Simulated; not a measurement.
# ThBr4 (I4_1/amd): the host for defect calculations, part 4 of 5

Aim: the runs on the perfect crystal ThBr4 (I4_1/amd) that a defect calculation needs first.

Plane-wave PAW DFT, PBEsol; relaxation of the host's cell and atoms; PAW set soft_1 (the session's first sound run).

So far. Step 3 (Dielectric tensors of the host): The principal values of the electronic dielectric tensor are 4.38, 4.85 and 4.85. The principal values of the static dielectric tensor are 7.43, 12.45 and 12.45.

## 5. Defect free supercell relaxed from displaced atoms

This step: plane-wave PAW DFT, PBEsol; relaxation of the defect-free supercell from random displacements, a test of the host's stability; PAW set soft_1.

pristine.rattled/input.yaml reads:

```yaml
crystal:
  lattice:
    - [-8.8966613127, 8.8966613127, 7.9516301766]
    - [8.8966613127, -8.8966613127, 7.9516301766]
    - [8.8966613127, 8.8966613127, -7.9516301766]
  atoms:
    - { symbol: Th, position: [0.375, 0.125, 0.25] }
    - { symbol: Th, position: [0.0, 0.0, 0.0] }
    - { symbol: Br, position: [0.1201461002, 0.4627019394, 0.1574441608] }
    - { symbol: Br, position: [0.3377019394, 0.4302577787, 0.0925558392] }
    - { symbol: Br, position: [0.0372980606, 0.1947422213, 0.1574441608] }
    - { symbol: Br, position: [0.2548538998, 0.1622980606, 0.0925558392] }
    - { symbol: Br, position: [0.0697422213, 0.1622980606, 0.4074441608] }
    - { symbol: Br, position: [0.0372980606, 0.3798538998, 0.3425558392] }
    - { symbol: Br, position: [0.3052577787, 0.4627019394, 0.3425558392] }
    - { symbol: Br, position: [0.3377019394, 0.2451461002, 0.4074441608] }
    - { symbol: Th, position: [0.375, 0.125, 0.75] }
    - { symbol: Th, position: [0.0, 0.0, 0.5] }
    - { symbol: Br, position: [0.1201461002, 0.4627019394, 0.6574441608] }
    - { symbol: Br, position: [0.3377019394, 0.4302577787, 0.5925558392] }
    - { symbol: Br, position: [0.0372980606, 0.1947422213, 0.6574441608] }
    - { symbol: Br, position: [0.2548538998, 0.1622980606, 0.5925558392] }
    - { symbol: Br, position: [0.0697422213, 0.1622980606, 0.9074441608] }
    - { symbol: Br, position: [0.0372980606, 0.3798538998, 0.8425558392] }
    - { symbol: Br, position: [0.3052577787, 0.4627019394, 0.8425558392] }
    - { symbol: Br, position: [0.3377019394, 0.2451461002, 0.9074441608] }
    - { symbol: Th, position: [0.375, 0.625, 0.25] }
    - { symbol: Th, position: [0.0, 0.5, 0.0] }
    - { symbol: Br, position: [0.1201461002, 0.9627019394, 0.1574441608] }
    - { symbol: Br, position: [0.3377019394, 0.9302577787, 0.0925558392] }
    - { symbol: Br, position: [0.0372980606, 0.6947422213, 0.1574441608] }
    - { symbol: Br, position: [0.2548538998, 0.6622980606, 0.0925558392] }
    - { symbol: Br, position: [0.0697422213, 0.6622980606, 0.4074441608] }
    - { symbol: Br, position: [0.0372980606, 0.8798538998, 0.3425558392] }
    - { symbol: Br, position: [0.3052577787, 0.9627019394, 0.3425558392] }
    - { symbol: Br, position: [0.3377019394, 0.7451461001, 0.4074441608] }
    - { symbol: Th, position: [0.375, 0.625, 0.75] }
    - { symbol: Th, position: [0.0, 0.5, 0.5] }
    - { symbol: Br, position: [0.1201461002, 0.9627019394, 0.6574441608] }
    - { symbol: Br, position: [0.3377019394, 0.9302577787, 0.5925558392] }
    - { symbol: Br, position: [0.0372980606, 0.6947422213, 0.6574441608] }
    - { symbol: Br, position: [0.2548538998, 0.6622980606, 0.5925558392] }
    - { symbol: Br, position: [0.0697422213, 0.6622980606, 0.9074441608] }
    - { symbol: Br, position: [0.0372980606, 0.8798538998, 0.8425558392] }
    - { symbol: Br, position: [0.3052577787, 0.9627019394, 0.8425558392] }
    - { symbol: Br, position: [0.3377019394, 0.7451461001, 0.9074441608] }
    - { symbol: Th, position: [0.875, 0.125, 0.25] }
    - { symbol: Th, position: [0.5, 0.0, 0.0] }
    - { symbol: Br, position: [0.6201461002, 0.4627019394, 0.1574441608] }
    - { symbol: Br, position: [0.8377019394, 0.4302577787, 0.0925558392] }
    - { symbol: Br, position: [0.5372980606, 0.1947422213, 0.1574441608] }
    - { symbol: Br, position: [0.7548538999, 0.1622980606, 0.0925558392] }
    - { symbol: Br, position: [0.5697422213, 0.1622980606, 0.4074441608] }
    - { symbol: Br, position: [0.5372980606, 0.3798538998, 0.3425558392] }
    - { symbol: Br, position: [0.8052577787, 0.4627019394, 0.3425558392] }
    - { symbol: Br, position: [0.8377019394, 0.2451461002, 0.4074441608] }
    - { symbol: Th, position: [0.875, 0.125, 0.75] }
    - { symbol: Th, position: [0.5, 0.0, 0.5] }
    - { symbol: Br, position: [0.6201461002, 0.4627019394, 0.6574441608] }
    - { symbol: Br, position: [0.8377019394, 0.4302577787, 0.5925558392] }
    - { symbol: Br, position: [0.5372980606, 0.1947422213, 0.6574441608] }
    - { symbol: Br, position: [0.7548538999, 0.1622980606, 0.5925558392] }
    - { symbol: Br, position: [0.5697422213, 0.1622980606, 0.9074441608] }
    - { symbol: Br, position: [0.5372980606, 0.3798538998, 0.8425558392] }
    - { symbol: Br, position: [0.8052577787, 0.4627019394, 0.8425558392] }
    - { symbol: Br, position: [0.8377019394, 0.2451461002, 0.9074441608] }
    - { symbol: Th, position: [0.875, 0.625, 0.25] }
    - { symbol: Th, position: [0.5, 0.5, 0.0] }
    - { symbol: Br, position: [0.6201461002, 0.9627019394, 0.1574441608] }
    - { symbol: Br, position: [0.8377019394, 0.9302577787, 0.0925558392] }
    - { symbol: Br, position: [0.5372980606, 0.6947422213, 0.1574441608] }
    - { symbol: Br, position: [0.7548538999, 0.6622980606, 0.0925558392] }
    - { symbol: Br, position: [0.5697422213, 0.6622980606, 0.4074441608] }
    - { symbol: Br, position: [0.5372980606, 0.8798538998, 0.3425558392] }
    - { symbol: Br, position: [0.8052577787, 0.9627019394, 0.3425558392] }
    - { symbol: Br, position: [0.8377019394, 0.7451461001, 0.4074441608] }
    - { symbol: Th, position: [0.875, 0.625, 0.75] }
    - { symbol: Th, position: [0.5, 0.5, 0.5] }
    - { symbol: Br, position: [0.6201461002, 0.9627019394, 0.6574441608] }
    - { symbol: Br, position: [0.8377019394, 0.9302577787, 0.5925558392] }
    - { symbol: Br, position: [0.5372980606, 0.6947422213, 0.6574441608] }
    - { symbol: Br, position: [0.7548538999, 0.6622980606, 0.5925558392] }
    - { symbol: Br, position: [0.5697422213, 0.6622980606, 0.9074441608] }
    - { symbol: Br, position: [0.5372980606, 0.8798538998, 0.8425558392] }
    - { symbol: Br, position: [0.8052577787, 0.9627019394, 0.8425558392] }
    - { symbol: Br, position: [0.8377019394, 0.7451461001, 0.9074441608] }
basis:
  ecutwfc: 420
  xc_grid: 2
hamiltonian:
  xc: pbesol
  pseudopotentials: { kind: paw, paw: { folder: soft_1 }, xc_functional: pbe }
kpoints:
  mp_grid: { grid: [1, 1, 1] }
scf:
  occupations: { method: fermi_dirac, width: 0.01 }
  max_iter: 100
  lower_state_search: "off"
output:
  forces: true
relax:
  f_tol: 0.015
  max_steps: 120
  random_displacement: { amplitude: 0.06, seed: 283 }
checkpoint:
  write: "../pristine.rattled.run"
  compress: false
  write_wavefunctions: false
  write_every: 100000
```

On the command line:

```sh
dft run input.yaml --threads 4 --pin off --max-ram 17899MiB --backend cpu --events-out ev --progress --plain --runs-dir out
```

Numbers of over 12 decimals in the logs are rounded to 6 here.

Log:

```text
[...]
Crystal: 80 atoms, lattice volume = 2517.505 Å³
Basis set: ecut = 420 eV, 49135 PW (Γ), exchange–correlation on 200×200×200 points (8 copies of the dense FFT grid, shifted against one another)
Bands: 400, of which v1, the nominal top of the filled ones, is band 320 counted from 1 (319 counted from 0)
Symmetry: 1 space group operations
k-points: 1
[...]
SCF iter   1: F=—  HF=-384317.368990 eV  |F-HF|=—  |Δ(HF+E_count)|=         —  Δρ=8.49e-2  dr2=6.42e2  ethr=3.10e-3  ⟨swp⟩=5.0  Hψ=1391  notcnv=0
[...]
SCF iter  10: F=-384258.355586 eV  HF=-384258.355585 eV  |F-HF|=2.84e-7  |Δ(HF+E_count)|=   1.72e-6  Δρ=2.82e-6  dr2=4.31e-7  ethr=8.79e-10  ⟨swp⟩=4.0  Hψ=1218  notcnv=0
SCF 1 converged in 10 iterations: F = -384258.355586 eV  dr2 = 4.31e-7
[...]
relax step   1: F+E_penalty+E_count = -384258.35558565 eV  Δ(F+E_penalty+E_count) = +0.000e0 eV  max|allowed force component| = 9.927e-1 eV/Å  Δτ_max = 0.0000 Å  (10 SCF iters, dr2 threshold 5.63e-6 eV, accepted)
[...]
relax step   2: F+E_penalty+E_count = -384258.72767526 eV  Δ(F+E_penalty+E_count) = -3.721e-1 eV  max|allowed force component| = 7.852e-1 eV/Å  Δτ_max = 0.1356 Å  (6 SCF iters, dr2 threshold 6.16e-5 eV, accepted)
relax step   3: F+E_penalty+E_count = -384259.04631485 eV  Δ(F+E_penalty+E_count) = -3.186e-1 eV  max|allowed force component| = 1.722e-2 eV/Å  Δτ_max = 0.0756 Å  (5 SCF iters, dr2 threshold 3.85e-5 eV, accepted)
relax step   4: F+E_penalty+E_count = -384259.04632314 eV  Δ(F+E_penalty+E_count) = -8.290e-6 eV  max|allowed force component| = 1.686e-2 eV/Å  Δτ_max = 0.0000 Å  (4 SCF iters, accepted)
SCF iter   1: F=—  HF=-384259.048276 eV  |F-HF|=—  |Δ(HF+E_count)|=         —  Δρ=2.85e-4  dr2=2.78e-3  ethr=1.05e-5  ⟨swp⟩=4.0  Hψ=803  notcnv=0  defer=37
[...]
SCF iter   6: F=-384259.048010 eV  HF=-384259.048010 eV  |F-HF|=1.43e-8  |Δ(HF+E_count)|=   1.30e-7  Δρ=6.32e-7  dr2=2.08e-8  ethr=1.56e-11  ⟨swp⟩=4.0  Hψ=1348  notcnv=0
SCF 5 converged in 6 iterations: F = -384259.048010 eV  dr2 = 2.08e-8
relax step   5: F+E_penalty+E_count = -384259.04800956 eV  Δ(F+E_penalty+E_count) = -1.686e-3 eV  max|allowed force component| = 2.787e-3 eV/Å  Δτ_max = 0.0195 Å  (6 SCF iters, accepted)
[...]
SCF converged after 6 iterations
Free energy (F): -384259.048010 eV
[...]
Internal energy: -384259.048010 eV  (E = F + TS)
E sigma→0 (E₀):  -384259.048010 eV
Fermi energy:    6.093933 eV
[...]
--- Forces (eV/Å), atoms counted from 1 ---
  atom   1  Th    -0.00075679    -0.00008214     0.00021517
  atom   2  Th     0.00031264     0.00002900    -0.00236469
  atom   3  Br     0.00095889     0.00023616    -0.00010840
  atom   4  Br    -0.00000056    -0.00017182    -0.00047279
  atom   5  Br    -0.00051092     0.00029466     0.00104539
  atom   6  Br    -0.00073751     0.00045873    -0.00022888
  atom   7  Br    -0.00025763     0.00056394     0.00028641
  atom   8  Br     0.00005942     0.00014342     0.00010172
  atom   9  Br    -0.00111568     0.00001691     0.00006882
  atom  10  Br    -0.00028712     0.00110795    -0.00060307
  atom  11  Th     0.00000374    -0.00089814     0.00058356
  atom  12  Th     0.00072012    -0.00038783     0.00073897
  atom  13  Br     0.00056295    -0.00005170    -0.00000914
  atom  14  Br    -0.00006786     0.00016324    -0.00055163
  atom  15  Br    -0.00025750     0.00003591     0.00034318
  atom  16  Br    -0.00012423     0.00005967    -0.00018767
  atom  17  Br    -0.00090567    -0.00075133     0.00030284
  atom  18  Br     0.00021055     0.00031993    -0.00037611
  atom  19  Br    -0.00046074    -0.00007134     0.00005724
  atom  20  Br     0.00104240    -0.00002789     0.00038990
  atom  21  Th    -0.00019926     0.00071837    -0.00026125
  atom  22  Th     0.00016033    -0.00010299    -0.00003363
  atom  23  Br     0.00049436     0.00041712     0.00021009
  atom  24  Br     0.00006442     0.00034862    -0.00069873
  atom  25  Br    -0.00051587    -0.00002502     0.00025255
  atom  26  Br    -0.00178338    -0.00001462     0.00000501
  atom  27  Br     0.00133285     0.00000157     0.00048153
  atom  28  Br    -0.00037844    -0.00038420     0.00070505
  atom  29  Br    -0.00131754     0.00010673    -0.00020760
  atom  30  Br    -0.00024042    -0.00106472    -0.00010794
  atom  31  Th     0.00007609    -0.00048310     0.00035306
  atom  32  Th     0.00055199    -0.00060780    -0.00278691
  atom  33  Br     0.00056197    -0.00020024     0.00069796
  atom  34  Br    -0.00025753     0.00133938    -0.00012927
  atom  35  Br     0.00062151    -0.00088281     0.00082394
  atom  36  Br    -0.00020319     0.00053445     0.00100950
  atom  37  Br    -0.00009681    -0.00035835     0.00012406
  atom  38  Br    -0.00016068     0.00005294    -0.00038066
  atom  39  Br     0.00075088    -0.00059589    -0.00068193
  atom  40  Br     0.00043576    -0.00054052     0.00015265
[...]
atom  69  Br    -0.00083423    -0.00044752     0.00031412
  atom  70  Br    -0.00046424    -0.00009198    -0.00003005
  atom  71  Th     0.00069714    -0.00028355     0.00082534
  atom  72  Th     0.00086718    -0.00032878    -0.00003456
  atom  73  Br    -0.00045311     0.00032686     0.00019848
  atom  74  Br     0.00025722    -0.00075592     0.00033859
  atom  75  Br     0.00000635    -0.00041446     0.00026036
  atom  76  Br     0.00117772     0.00029526     0.00017921
  atom  77  Br     0.00061754    -0.00030428    -0.00009513
  atom  78  Br     0.00061847    -0.00045384     0.00076030
  atom  79  Br    -0.00011756    -0.00042511     0.00037535
  atom  80  Br     0.00087174     0.00024441    -0.00086417
  max |Σ_I F_I| component: 3.36e-5 eV/Å
--- Band table (eV) ---
[...]
--- Relaxed structure (5 steps of the walk, 5 accepted, 0 SCFs on fresh bases) ---
  F+E_penalty+E_count = -384259.04800956 eV   max|allowed force component| = 2.787e-3 eV/Å
  atoms:
    - { symbol: Th, position: [0.375352, 0.125084, 0.250116] }
    - { symbol: Th, position: [0.000386, 0.000113, 0.000115] }
    - { symbol: Br, position: [0.120313, 0.461962, 0.156722] }
    - { symbol: Br, position: [0.338758, 0.430386, 0.093562] }
    - { symbol: Br, position: [0.038436, 0.194754, 0.158215] }
    - { symbol: Br, position: [0.255488, 0.162028, 0.092338] }
    - { symbol: Br, position: [0.070023, 0.162807, 0.407961] }
    - { symbol: Br, position: [0.037353, 0.380085, 0.342380] }
    - { symbol: Br, position: [0.305624, 0.463298, 0.343411] }
    - { symbol: Br, position: [0.337554, 0.245039, 0.407038] }
    - { symbol: Th, position: [0.375331, 0.125025, 0.750128] }
    - { symbol: Th, position: [0.000325, 1.3967010712129246e-5, 0.500176] }
    - { symbol: Br, position: [0.120380, 0.462190, 0.657005] }
    - { symbol: Br, position: [0.338431, 0.430341, 0.593239] }
    - { symbol: Br, position: [0.038232, 0.194756, 0.658034] }
    - { symbol: Br, position: [0.255458, 0.162143, 0.592521] }
    - { symbol: Br, position: [0.070101, 0.163178, 0.908209] }
    - { symbol: Br, position: [0.037411, 0.380206, 0.842486] }
    - { symbol: Br, position: [0.305610, 0.463034, 0.843279] }
    - { symbol: Br, position: [0.337531, 0.244902, 0.907067] }
    - { symbol: Th, position: [0.375306, 0.625106, 0.250091] }
    - { symbol: Th, position: [0.000288, 0.500078, 0.000117] }
    - { symbol: Br, position: [0.120187, 0.962996, 0.157753] }
    - { symbol: Br, position: [0.337327, 0.930367, 0.092150] }
    - { symbol: Br, position: [0.037062, 0.694779, 0.156900] }
    - { symbol: Br, position: [0.255258, 0.663201, 0.093497] }
    - { symbol: Br, position: [0.070055, 0.661938, 0.406895] }
    - { symbol: Br, position: [0.038088, 0.880121, 0.343209] }
    - { symbol: Br, position: [0.305635, 0.962421, 0.342413] }
    - { symbol: Br, position: [0.338271, 0.745035, 0.407768] }
    - { symbol: Th, position: [0.375358, 0.625018, 0.750131] }
    - { symbol: Th, position: [0.000420, 0.500067, 0.500128] }
    - { symbol: Br, position: [0.120211, 0.962786, 0.657645] }
    - { symbol: Br, position: [0.337299, 0.930348, 0.592099] }
    - { symbol: Br, position: [0.037409, 0.694743, 0.657104] }
    - { symbol: Br, position: [0.255390, 0.662859, 0.593202] }
    - { symbol: Br, position: [0.070031, 0.662125, 0.907035] }
    - { symbol: Br, position: [0.037812, 0.880166, 0.842820] }
    - { symbol: Br, position: [0.305639, 0.962204, 0.842319] }
    - { symbol: Br, position: [0.338351, 0.744935, 0.907882] }
    - { symbol: Th, position: [0.875318, 0.124999, 0.250140] }
    - { symbol: Th, position: [0.500365, 2.5804592540923377e-5, 0.000138] }
    - { symbol: Br, position: [0.620320, 0.462043, 0.156864] }
    - { symbol: Br, position: [0.838480, 0.430295, 0.093349] }
    - { symbol: Br, position: [0.538408, 0.194772, 0.158054] }
    - { symbol: Br, position: [0.755492, 0.161875, 0.092257] }
    - { symbol: Br, position: [0.570116, 0.162931, 0.407918] }
    - { symbol: Br, position: [0.537417, 0.380098, 0.342423] }
    - { symbol: Br, position: [0.805649, 0.463193, 0.343436] }
    - { symbol: Br, position: [0.837781, 0.245037, 0.407265] }
    - { symbol: Th, position: [0.875333, 0.125071, 0.750148] }
    - { symbol: Th, position: [0.500374, 0.000127, 0.500135] }
[...]
- { symbol: Th, position: [0.875302, 0.625018, 0.250131] }
    - { symbol: Th, position: [0.500346, 0.500082, 0.000147] }
[...]
- { symbol: Br, position: [0.570057, 0.662217, 0.407025] }
    - { symbol: Br, position: [0.537986, 0.880180, 0.343049] }
    - { symbol: Br, position: [0.805573, 0.962215, 0.342404] }
    - { symbol: Br, position: [0.838033, 0.744954, 0.407580] }
    - { symbol: Th, position: [0.875314, 0.625032, 0.750078] }
    - { symbol: Th, position: [0.500339, 0.500073, 0.500053] }
    - { symbol: Br, position: [0.620189, 0.963065, 0.657838] }
    - { symbol: Br, position: [0.837659, 0.930298, 0.592583] }
    - { symbol: Br, position: [0.537369, 0.694782, 0.657010] }
    - { symbol: Br, position: [0.755331, 0.662486, 0.592783] }
    - { symbol: Br, position: [0.570076, 0.661862, 0.906827] }
    - { symbol: Br, position: [0.537988, 0.880029, 0.843056] }
    - { symbol: Br, position: [0.805620, 0.962353, 0.842421] }
    - { symbol: Br, position: [0.838303, 0.745030, 0.907747] }
```

Wall time 1.8 min (4 threads of Arm Neoverse V2, shared host); peak memory 3 GiB.

Relaxation path:

| step | energy less that of the first step (eV) | largest force component (eV/Å) |
| --- | --- | --- |
| 1 | 0.0000 | 0.9927 |
| 2 | -0.3721 | 0.7852 |
| 3 | -0.6907 | 0.0172 |
| 4 | -0.6907 | 0.0169 |
| 5 | -0.6924 | 0.0028 |

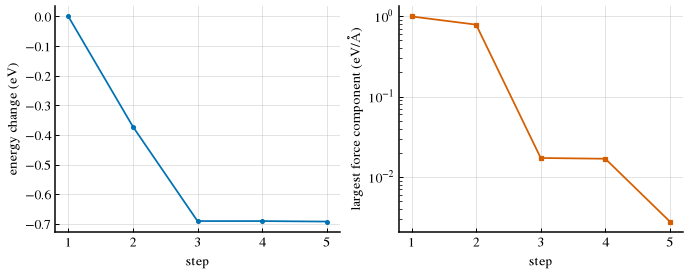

Energy and largest force along the relaxation.

The atoms that moved most (Å, from the sites as typed, ahead of the random displacement, the mean shift of all atoms taken out):

| atom | dx | dy | dz | length |
| --- | --- | --- | --- | --- |
| Br65 | -0.002 | -0.016 | 0.002 | 0.016 |
| Br26 | 0.014 | 0.000 | 0.001 | 0.014 |
| Br4 | 0.002 | 0.014 | -0.001 | 0.014 |
| Br5 | -0.002 | 0.013 | 0.001 | 0.013 |
| Br3 | -0.013 | -0.002 | -0.001 | 0.013 |
| Br17 | 0.013 | -0.001 | 0.002 | 0.013 |
| Br34 | 0.002 | -0.012 | -0.001 | 0.012 |
| Br63 | 0.012 | -0.002 | -0.002 | 0.012 |

The relaxation ends 8.7 meV an atom lower than the displaced start, with a largest force component of 0.0028 eV/Å.

## 6. Host on a dense mesh

This step: plane-wave PAW DFT, PBEsol; single point of the defect-free host, a test of the k-point sampling; PAW set soft_1.

System of this step: ThBr4 (I4_1/amd). It takes space group I4_1/amd (No. 141, tetragonal). Conventional cell: a = 8.897 Å, b = 8.897 Å, c = 7.952 Å, α = 90.00°, β = 90.00°, γ = 90.00°. Th has 8 Br at 2.86 to 3.06 Å nearest. Nearest to Br lie 2 Th at 2.86 to 3.06 Å. Farther neighbours and most contacts between anions are not listed.

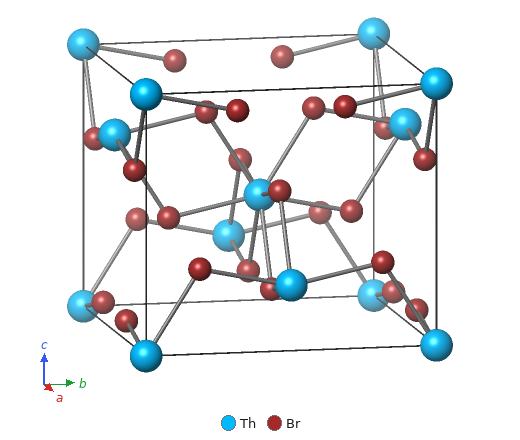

The cell of this step (thorium blue, bromine red). Some periodic images of atoms are drawn too.

dense/input.yaml reads:

```yaml
crystal:
  lattice:
    - [-4.4483306564, 4.4483306564, 3.9758150883]
    - [4.4483306564, -4.4483306564, 3.9758150883]
    - [4.4483306564, 4.4483306564, -3.9758150883]
  atoms:
    - { symbol: Th, position: [0.75, 0.25, 0.5] }
    - { symbol: Th, position: [0.0, 0.0, 0.0] }
    - { symbol: Br, position: [0.2402922003, 0.9254038789, 0.3148883215] }
    - { symbol: Br, position: [0.6754038789, 0.8605155574, 0.1851116785] }
    - { symbol: Br, position: [0.0745961211, 0.3894844426, 0.3148883215] }
    - { symbol: Br, position: [0.5097077997, 0.3245961211, 0.1851116785] }
    - { symbol: Br, position: [0.1394844426, 0.3245961211, 0.8148883215] }
    - { symbol: Br, position: [0.0745961211, 0.7597077997, 0.6851116785] }
    - { symbol: Br, position: [0.6105155574, 0.9254038789, 0.6851116785] }
    - { symbol: Br, position: [0.6754038789, 0.4902922003, 0.8148883215] }
basis:
  ecutwfc: 420
  xc_grid: 2
hamiltonian:
  xc: pbesol
  pseudopotentials: { kind: paw, paw: { folder: soft_1 }, xc_functional: pbe }
kpoints:
  mp_grid: { grid: [5, 5, 5] }
scf:
  occupations: { method: fermi_dirac, width: 0.01 }
  max_iter: 100
  lower_state_search: "off"
checkpoint:
  write: "../dense.run"
  compress: false
  write_wavefunctions: false
  write_every: 100000
```

Log:

```text
[...]
Crystal: 10 atoms, lattice volume = 314.688 Å³
Basis set: ecut = 420 eV, 6161 PW (Γ), exchange–correlation on 100×100×100 points (8 copies of the dense FFT grid, shifted against one another)
Bands: 50, of which v1, the nominal top of the filled ones, is band 40 counted from 1 (39 counted from 0)
Symmetry: 16 space group operations
[...]
k-points: 18 of 125
[...]
SCF iter   1: F=—  HF=-48039.715831 eV  |F-HF|=—  |Δ(HF+E_count)|=         —  Δρ=8.27e-2  dr2=7.66e1  ethr=3.10e-3  ⟨swp⟩=4.6  Hψ=3140  notcnv=0
[...]
SCF iter  10: F=-48032.425308 eV  HF=-48032.425308 eV  |F-HF|=5.20e-9  |Δ(HF+E_count)|=   5.77e-8  Δρ=1.01e-6  dr2=4.02e-9  ethr=1.25e-10  ⟨swp⟩=3.0  Hψ=2078  notcnv=0
SCF 1 converged in 10 iterations: F = -48032.425308 eV  dr2 = 4.02e-9
[...]
SCF converged after 10 iterations
Free energy (F): -48032.425308 eV
[...]
Internal energy: -48032.425308 eV  (E = F + TS)
E sigma→0 (E₀):  -48032.425308 eV
Fermi energy:    6.085423 eV
[...]
```

Elapsed: 4.3 s, on 4 threads; peak memory 0.83 GiB.

[end of part 4 of 5]

[Logs are printed without paths, hosts, clocks, repeated set-up lines and the standing remarks that a program may print on its own settings, such as how far it seeks lower states.]

[Hosts, paths, dates, database ids (printed as entryN), source tags and the programs' standing remarks are cut or masked in the printed files.]

[Runs of the host that timed out are not shown.]

[For some hosts the program warned that the k-mesh of the response run may be too coarse for force constants and the static dielectric constant; such warnings are not always shown.]
